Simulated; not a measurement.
**Si₂C+ (doublet): one geometry, many settings**

Aim: run Si₂C+ (doublet) at one geometry under a spread of methods and options, and see what each costs and gives.

Program: an electronic-structure code, Gaussian basis. Level of theory: the settings change from run to run. These are calculated values, not measurements.

12 further runs of the same task are left out: 3 that didn't finish, 9 set aside as unsound or not needed.

## Step 1: The system

The geometry is a PBE0/def2-TZVP stationary point (not a proven minimum) of the parent state, kept for this charge and spin.

3 atoms, charge 1, spin multiplicity 2.

Atoms are counted from 1 here; the program's logs count them from 0.

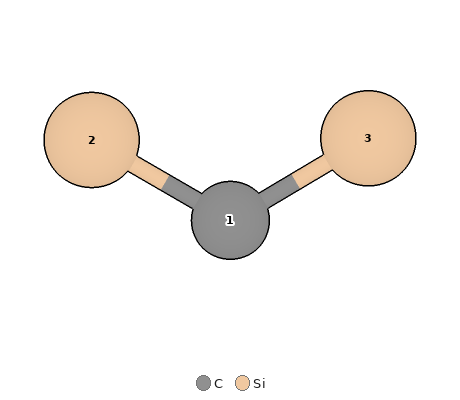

The structure; carbon grey, silicon light orange; atoms are numbered from 1 in the order of the file.

## Step 2: BCCD on UHF/6-31G

File in.yaml:

```yaml
crystal:
  periodic: [false, false, false]
  atoms:
    - {symbol: C, position_ang: [0.000000, -0.704755, 0.000000]}
    - {symbol: Si, position_ang: [0.000000, 0.150693, 1.457180]}
    - {symbol: Si, position_ang: [0.000000, 0.150693, -1.457180]}
basis:
  gaussian: {orbitals: 6-31G}
total_charge: 1
magnetization: {spin_polarized: true, initial_magnetization: 1}
hamiltonian: {pseudopotentials: {relativity: scalar}}
correlation: {method: bccd, electrons: valence}
```

The run is started by

```
dft run in.yaml --threads 1 --pin off --events-out ev --progress --plain --max-ram 2393MiB
```

Log (excerpt; [...] marks lines left out):

```text
Functional definition: HF
  name "HF"
  cite "Fock, Z. Phys. 61, 126 (1930) doi:10.1007/BF01340294"
  parent pbe
[...]
413 factors; integrals over basis functions are off by at most 7.0e-5 eV
[...]
mean field -16771.01227541 eV, -616.3233333209 hartree, gradient 2.1e-6 eV, S^2 0.988619; 16 other end points of the search recorded, 0 dependent functions left out
determinant -16771.01227541 eV, -616.3233333209 hartree, with singles and doubles -16775.62711193 eV, -616.4929254349 hartree
determinant -16770.62607769 eV, -616.3091408165 hartree, with singles and doubles -16775.28158234 eV, -616.4802274568 hartree
determinant -16770.07779150 eV, -616.2889916706 hartree, with singles and doubles -16775.80094209 eV, -616.4993135756 hartree
determinant -16768.07726967 eV, -616.2154738494 hartree, with singles and doubles -16772.62118854 eV, -616.3824597880 hartree
determinant -16768.01766455 eV, -616.2132834017 hartree, with singles and doubles -16772.57933339 eV, -616.3809216396 hartree
determinant -16767.55924479 eV, -616.1964367860 hartree, with singles and doubles -16771.61891626 eV, -616.3456269610 hartree
determinant -16771.01227541 eV, -616.3233333209 hartree, with singles and doubles -16775.64006905 eV, -616.4934016003 hartree
determinant -16770.62607769 eV, -616.3091408165 hartree, with singles and doubles -16775.28269275 eV, -616.4802682635 hartree
determinant -16770.07779150 eV, -616.2889916706 hartree, with singles and doubles -16775.80162343 eV, -616.4993386143 hartree
[...]
11 core orbitals not correlated: weight in the atoms' cores, before any rotation towards them, 1.000 or more for the frozen orbitals, at most 0.000 for the correlated occupied ones
reference -16770.07779150 eV, -616.2889916706 hartree; 6, 5 occupied and 18, 19 virtual orbitals, 413 factors
second order -5.15242958 eV of doubles, -0.00000000 eV of singles
cycle   1  -5.64263355 eV  change    8.1e-2 eV  update   3.1e-2
[...]
cycle  12  -5.68026956 eV  change    6.6e-6 eV  update   5.6e-6
WARN: the results are in doubt because among natural orbitals full CI differs from the method by -0.130 eV
Total energy: -16775.75806106 eV, -616.4977377267 hartree
Relativity: scalar
In doubt: among natural orbitals full CI differs from the method by -0.130 eV
```

Wall time 4.3 s (1 thread of Arm Neoverse V2, shared host).

From the report: ⟨S²⟩ of the determinant 0.910 (pure doublet: 0.75); correlation -5.6803 eV; largest double amplitude 0.10. Mind the lines of doubt at the end of the log.

## Step 3: HF/STO-3G

File in.yaml:

```yaml
crystal:
  periodic: [false, false, false]
  atoms:
    - {symbol: C, position_ang: [0.000000, -0.704755, 0.000000]}
    - {symbol: Si, position_ang: [0.000000, 0.150693, 1.457180]}
    - {symbol: Si, position_ang: [0.000000, 0.150693, -1.457180]}
basis:
  gaussian: {orbitals: STO-3G}
total_charge: 1
magnetization: {spin_polarized: false, initial_magnetization: 1}
hamiltonian: {xc: hf}
output: {forces: true, orbitals: {seedname: orbitals}}
```

Same command.

Log (excerpt; [...] marks lines left out):

```text
Functional definition: HF
  name "HF"
  cite "Fock, Z. Phys. 61, 126 (1930) doi:10.1007/BF01340294"
  parent pbe
[...]
256 factors; integrals over basis functions are off by at most 2.1e-5 eV
[...]
mean field -16551.86038783 eV, -608.2696499988 hartree, gradient 9.1e-8 eV, S^2 0.750000; 6 other end points of the search recorded, 0 dependent functions left out
[...]
reference -16551.86038783 eV, -608.2696499988 hartree; 17, 16 occupied and 6, 7 virtual orbitals, 256 factors
Total energy: -16551.86038783 eV, -608.2696499988 hartree
Atom 0 at     0.000000    -0.704755     0.000000 Å, force    -0.000000     0.533941    -0.000000 eV/Å
Atom 1 at     0.000000     0.150693     1.457180 Å, force     0.000000    -0.266971     1.088438 eV/Å
Atom 2 at     0.000000     0.150693    -1.457180 Å, force     0.000000    -0.266971    -1.088438 eV/Å
Dipole moment:     0.000000     0.040890    -0.000000 e Å
```

Run time: 0.36 s. Hardware: 1 thread of Arm Neoverse V2, shared host.

## Step 4: CASCI(7,6)/STO-3G

in.yaml: that of step 3 with these lines changed.

```diff
@@ -10,3 +10,3 @@
 magnetization: {spin_polarized: false, initial_magnetization: 1}
-hamiltonian: {xc: hf}
-output: {forces: true, orbitals: {seedname: orbitals}}
+correlation: {active_space: {window: {electrons: 7, orbitals: 6}, fixed_orbitals: true}}
+output: {forces: true}
```

Launched as before.

Log (excerpt; [...] marks lines left out):

```text
Functional definition: HF
  name "HF"
  cite "Fock, Z. Phys. 61, 126 (1930) doi:10.1007/BF01340294"
  parent pbe
[...]
256 factors; integrals over basis functions are off by at most 2.1e-5 eV
[...]
mean field -16551.86038783 eV, -608.2696499988 hartree, gradient 2.8e-6 eV, S^2 0.750000; 12 other end points of the search recorded, 0 dependent functions left out
reference -16551.86038783 eV, -608.2696499988 hartree; 17, 16 occupied and 6, 7 virtual orbitals, 256 factors
state -16552.29281778 eV, -608.2855415063 hartree
[...]
Total energy: -16552.29281778 eV, -608.2855415063 hartree
Atom 0 at     0.000000    -0.704755     0.000000 Å, force    -0.000000     0.439517    -0.000000 eV/Å
Atom 1 at     0.000000     0.150693     1.457180 Å, force     0.000000    -0.219758     1.253255 eV/Å
Atom 2 at     0.000000     0.150693    -1.457180 Å, force     0.000000    -0.219758    -1.253255 eV/Å
Dipole moment:     0.000000     0.019657    -0.000000 e Å
```

Wall time 0.51 s (1 thread of Arm Neoverse V2, shared host).

From the report: 76 determinants; active occupations 1.99, 1.99, 1.98, 1.00, 0.03, 0.02.

## Step 5: CCSD on UHF/cc-pVDZ

File in.yaml:

```yaml
crystal:
  periodic: [false, false, false]
  atoms:
    - {symbol: C, position_ang: [0.000000, -0.704755, 0.000000]}
    - {symbol: Si, position_ang: [0.000000, 0.150693, 1.457180]}
    - {symbol: Si, position_ang: [0.000000, 0.150693, -1.457180]}
basis:
  gaussian: {orbitals: cc-pVDZ, point_charges: [{charge: -1.00, position_ang: [2.616, -0.508, -0.768]}]}
total_charge: 1
magnetization: {spin_polarized: true, initial_magnetization: 1}
correlation: {method: ccsd, electrons: valence}
output: {forces: true}
```

The command is unchanged.

Log (excerpt; [...] marks lines left out):

```text
Functional definition: HF
  name "HF"
  cite "Fock, Z. Phys. 61, 126 (1930) doi:10.1007/BF01340294"
  parent pbe
[...]
503 factors; integrals over basis functions are off by at most 7.9e-4 eV
[...]
mean field -16749.24055347 eV, -615.5232372971 hartree, gradient 5.9e-6 eV, S^2 0.800967; 14 other end points of the search recorded, 0 dependent functions left out
determinant -16749.24055347 eV, -615.5232372971 hartree, with singles and doubles -16756.33774501 eV, -615.7840542755 hartree
determinant -16748.76015402 eV, -615.5055829427 hartree, with singles and doubles -16755.86988052 eV, -615.7668605724 hartree
determinant -16747.83573410 eV, -615.4716111372 hartree, with singles and doubles -16755.79448589 eV, -615.7640898712 hartree
determinant -16746.15304477 eV, -615.4097734450 hartree, with singles and doubles -16752.62399260 eV, -615.6475763918 hartree
[...]
determinant -16747.83573410 eV, -615.4716111372 hartree, with singles and doubles -16755.79689014 eV, -615.7641782258 hartree
11 core orbitals not correlated: weight in the atoms' cores, before any rotation towards them, 1.000 or more for the frozen orbitals, at most 0.000 for the correlated occupied ones
reference -16749.24055347 eV, -615.5232372971 hartree; 6, 5 occupied and 33, 34 virtual orbitals, 503 factors
second order -6.03649726 eV of doubles, -0.00000000 eV of singles
cycle   1  -7.09840623 eV  change   -7.9e-7 eV  update   6.4e-6
[...]
cycle  11  -7.09840438 eV  change    3.2e-9 eV  update   1.5e-7
[...]
Total energy: -16756.33895785 eV, -615.7840988465 hartree
Atom 0 at     0.000000    -0.704755     0.000000 Å, force    -0.112434    -2.443503     0.503173 eV/Å
Atom 1 at     0.000000     0.150693     1.457180 Å, force     0.485214     0.957343     2.399417 eV/Å
Atom 2 at     0.000000     0.150693    -1.457180 Å, force     1.728704     0.920253    -2.826884 eV/Å
Dipole moment:     0.485022     0.065748    -0.229328 e Å
```

Wall time 14 s (1 thread of Arm Neoverse V2, shared host).

From the report: ⟨S²⟩ of the determinant 0.801 (pure doublet: 0.75); correlation -7.0984 eV; T1 0.027; largest double amplitude 0.05.

## Step 6: BCCD(T) on UHF/cc-pVDZ

File in.yaml:

```yaml
crystal:
  periodic: [false, false, false]
  atoms:
    - {symbol: C, position_ang: [0.000000, -0.704755, 0.000000]}
    - {symbol: Si, position_ang: [0.000000, 0.150693, 1.457180]}
    - {symbol: Si, position_ang: [0.000000, 0.150693, -1.457180]}
basis:
  gaussian: {orbitals: cc-pVDZ}
total_charge: 1
magnetization: {spin_polarized: true, initial_magnetization: 1}
hamiltonian: {pseudopotentials: {relativity: scalar}}
correlation: {method: bccd_t, electrons: outside_noble_gas}
accuracy: high
output: {forces: true}
```

Same command.

Log (excerpt; [...] marks lines left out):

```text
Functional definition: HF
  name "HF"
  cite "Fock, Z. Phys. 61, 126 (1930) doi:10.1007/BF01340294"
  parent pbe
[...]
1052 factors; integrals over basis functions are off by at most 3.3e-9 eV
[...]
mean field -16773.82911742 eV, -616.4268503554 hartree, gradient 1.3e-8 eV, S^2 1.005856; 16 other end points of the search recorded, 0 dependent functions left out
determinant -16773.82911742 eV, -616.4268503554 hartree, with singles and doubles -16780.93022188 eV, -616.6878111312 hartree
determinant -16773.72171513 eV, -616.4229033941 hartree, with singles and doubles -16780.86201540 eV, -616.6853045893 hartree
determinant -16773.02136361 eV, -616.3971659504 hartree, with singles and doubles -16780.95382762 eV, -616.6886786260 hartree
determinant -16770.53430796 eV, -616.3057683411 hartree, with singles and doubles -16777.58046539 eV, -616.5647098505 hartree
[...]
11 core orbitals not correlated: weight in the atoms' cores, before any rotation towards them, 1.000 or more for the frozen orbitals, at most 0.000 for the correlated occupied ones
reference -16773.02136361 eV, -616.3971659504 hartree; 6, 5 occupied and 33, 34 virtual orbitals, 1052 factors
second order -7.27247790 eV of doubles, -0.00000000 eV of singles
cycle   1  -7.86752369 eV  change    6.6e-2 eV  update   2.0e-2
[...]
cycle  25  -7.88448375 eV  change  -5.1e-11 eV  update  7.8e-10
perturbative correction -0.65288069 eV, -0.0239929228 hartree
[...]
Total energy: -16781.55872805 eV, -616.7109083067 hartree
Relativity: scalar
Atom 0 at     0.000000    -0.704755     0.000000 Å, force    -0.000000    -1.427445     0.000000 eV/Å
Atom 1 at     0.000000     0.150693     1.457180 Å, force     0.000000     0.713723     1.211413 eV/Å
Atom 2 at     0.000000     0.150693    -1.457180 Å, force    -0.000000     0.713723    -1.211413 eV/Å
Dipole moment:    -0.000000     0.403584    -0.000000 e Å
```

Wall time 29 s (1 thread of Arm Neoverse V2, shared host); peak memory 0.33 GiB.

From the report: ⟨S²⟩ of the determinant 0.842 (pure doublet: 0.75); correlation -8.5374 eV; largest double amplitude 0.07.

## Step 7: CCSDT(Q)/B on ROHF/6-31G

File in.yaml:

```yaml
crystal:
  periodic: [false, false, false]
  atoms:
    - {symbol: C, position_ang: [0.000000, -0.704755, 0.000000]}
    - {symbol: Si, position_ang: [0.000000, 0.150693, 1.457180]}
    - {symbol: Si, position_ang: [0.000000, 0.150693, -1.457180]}
basis:
  gaussian: {orbitals: 6-31G}
total_charge: 1
magnetization: {spin_polarized: false, initial_magnetization: 1}
correlation: {method: ccsdt_q_b, electrons: outside_noble_gas}
scf: {omitted_lower_state_checks: [cluster_reference]}
output: {forces: true}
```

The command is unchanged.

Log (excerpt; [...] marks lines left out):

```text
Functional definition: HF
  name "HF"
  cite "Fock, Z. Phys. 61, 126 (1930) doi:10.1007/BF01340294"
  parent pbe
[...]
735 factors; integrals over basis functions are off by at most 8.7e-8 eV
[...]
mean field -16740.71595834 eV, -615.2099642042 hartree, gradient 9.3e-7 eV, S^2 0.750000; 14 other end points of the search recorded, 0 dependent functions left out
11 core orbitals not correlated: weight in the atoms' cores, before any rotation towards them, 1.000 or more for the frozen orbitals, at most 0.000 for the correlated occupied ones
reference -16740.71595834 eV, -615.2099642042 hartree; 6, 5 occupied and 18, 19 virtual orbitals, 735 factors
second order -3.93069154 eV of doubles, -0.04155135 eV of singles
cycle   1  -4.32601445 eV  change   -3.5e-1 eV  update   1.1e-1
[...]
cycle  29  -5.13607101 eV  change    3.2e-8 eV  update   1.2e-7
perturbative correction -0.02602641 eV, -0.0009564528 hartree
WARN: in the space of 8 natural orbitals, full CI finds another state of this spin 0.087 eV below this run's state, or below the method's energy where it doesn't find this run's state
[...]
Total energy: -16745.87805575 eV, -615.3996677851 hartree
Atom 0 at     0.000000    -0.704755     0.000000 Å, force     0.000000    -3.128654    -0.000001 eV/Å
Atom 1 at     0.000000     0.150693     1.457180 Å, force     0.000000     1.564327     4.073292 eV/Å
Atom 2 at     0.000000     0.150693    -1.457180 Å, force    -0.000000     1.564327    -4.073291 eV/Å
Dipole moment:    -0.000000     0.064060    -0.000000 e Å
Checks for a lower state left out: cluster_reference
```

Run time: 44 s. Hardware: 1 thread of Arm Neoverse V2, shared host; peak memory 0.54 GiB.

From the report: correlation -5.1621 eV; T1 0.080; largest double amplitude 0.11. The report marks this result as in doubt.

## Step 8: The runs in one table

 † marks a result that the program doubts.

```
                                      level         correlated  functions  energy (eV)    time
       BCCD on UHF/6-31G (relativity set) †            valence         35  -16775.7581   4.3 s
                                  HF/STO-3G                            23  -16551.8604  0.36 s
                          CASCI(7,6)/STO-3G                            23  -16552.2928  0.51 s
CCSD on UHF/cc-pVDZ (beside a point charge)            valence         50  -16756.3390    14 s
    BCCD(T) on UHF/cc-pVDZ (relativity set)  outside noble gas         50  -16781.5587    29 s
                 CCSDT(Q)/B on ROHF/6-31G †  outside noble gas         35  -16745.8781    44 s
```

## Step 9: Outcome

| quantity | value |
| --- | --- |
| runs | 6 |
| quickest | HF/STO-3G, 0.36 s |
| slowest | CCSDT(Q)/B on ROHF/6-31G †, 44 s |

In words: Total energies in different bases, with other cores or another treatment of relativity can't be set against each other. CCSDT(Q)/B on ROHF/6-31G † took 122 times as long as HF/STO-3G; the jobs differ in more than the method.
